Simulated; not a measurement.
# How the atoms of graphite vibrate

Graphite (C, space group P6₃/mmc, No. 194), a = 2.445 Å and c = 6.649 Å. The arrows show how the atoms move in three of the vibrations at the zone centre; half a period later all arrows turn round. Modes computed with LDA by linear response (a plane-wave cutoff of 420 eV and 24 × 24 × 8 k-points), at the computed lattice constants.

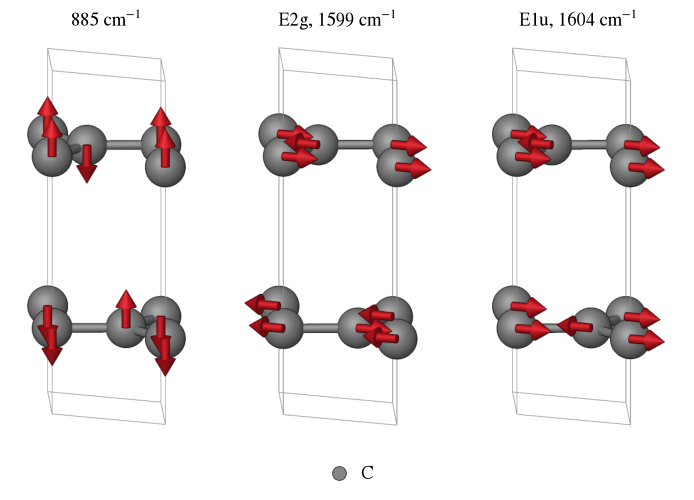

- The mode at 885 cm⁻¹.
- The E2g mode at 1599 cm⁻¹ is twofold, so the motion can also point elsewhere.
- The E1u mode at 1604 cm⁻¹ is twofold, so the motion can also point elsewhere.

Measured cost: 17 s on 8 threads of Intel Xeon Platinum 8488C (Sapphire Rapids), shared host (DFPT phonons, LDA, C, 4 atoms, k-mesh 24×24×8, cutoff 420 eV).
